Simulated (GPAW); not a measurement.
The Ge K edge of atom 1 in CaGeO3 (Pm-3m), with 6 O at 1.89 Å (octahedral, site symmetry m-3m), was computed in 2 ways: excited-electron core hole (neutral cell) and no core hole. Program and functional: GPAW, LDA, Gaussian full width 1.96 eV up to 4 eV, rising linearly to 3.5 eV at 25 eV; cells of 5 and 10 atoms (the run without a hole in the smaller).

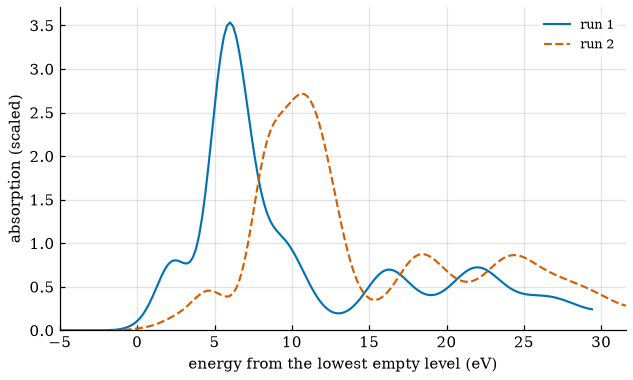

Each run is counted from its own lowest empty level or Fermi level and scaled to a mean of 1 over its first 20 eV.

**Question.** Which run is which?

Run 1: excited-electron core hole (neutral cell) (area from −2 to 6 eV 7.5, main maxima 6.0 eV (3.53), 16.2 eV (0.70) and 22.0 eV (0.72)). Run 2: no core hole (area from −2 to 6 eV 1.5, main maxima 4.6 eV (0.46), 10.6 eV (2.71), 18.4 eV (0.87) and 24.4 eV (0.86)). With each curve scaled to its own mean, the area from −2 to 6 eV with the hole is 7.5 against 1.5, and the centre of weight from −1 to 20 eV moves by -3.0 eV: the hole pulls the absorber's empty states down.

Measured cost of the runs behind these results (GPAW, LDA, CaGeO3, cutoff 500 eV), all on 4 MPI ranks of Intel Xeon Platinum 8488C (Sapphire Rapids), shared host:

| run | atoms | k-mesh | spectrum's k-mesh | empty bands | core hole | wall time |
| --- | --- | --- | --- | --- | --- | --- |
| SCF | 5 | 7×7×7 | – | – | – | 5.8 s |
| core-level spectrum | 5 | 9×9×9 | 7×7×7 | 36 | – | 28 s |
| core-level spectrum | 10 | 7×7×7 | 7×7×7 | 68 | XCH | 28 s |

[Hosts, paths, dates, database ids (printed as entryN), source tags and the programs' standing remarks are cut or masked in the printed files.]

[Lists of maxima count a maximum above −3 eV only where it reaches 4 % of the highest in the window and stands out from its surroundings by 2 % of it (1.5 % where it reaches 55 %); shoulders and weaker maxima are passed over, and of the rest the first, up to two pre-edge ones and the few strongest are named.]
